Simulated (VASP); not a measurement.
# Band structure of K₂Te

K₂Te in the cubic space group Fm3̄m; a = 8.233 Å. The plot shows bands taken from an r²SCAN calculation with spin–orbit coupling by VASP (a plane-wave cutoff of 350 eV and 6 × 6 × 6 k-points). Dots are the computed points. Zero is the top of the valence band.

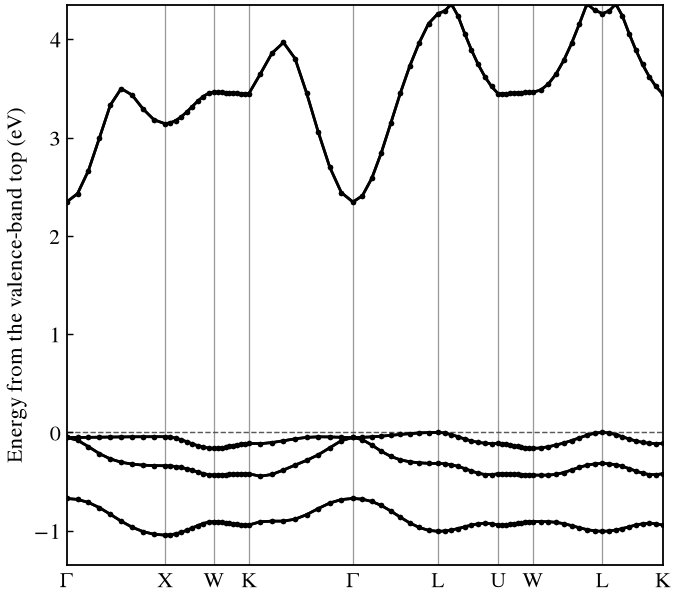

On the lines shown, the highest filled state is at L, the lowest empty one at Γ. The gap between them is 2.34 eV and indirect; the smallest vertical gap is 2.40 eV, at Γ. The top valence bands (2 of them) reach down to −0.4 eV. A gap of 0.2 eV parts them from the next set.

Measured cost: 4.5 min on 4 MPI ranks of Intel Xeon 6975P-C (Granite Rapids), shared host (VASP, SCF and bands, r2SCAN, spin-orbit, K2Te, 3 atoms, k-mesh 6×6×6, cutoff 350 eV).
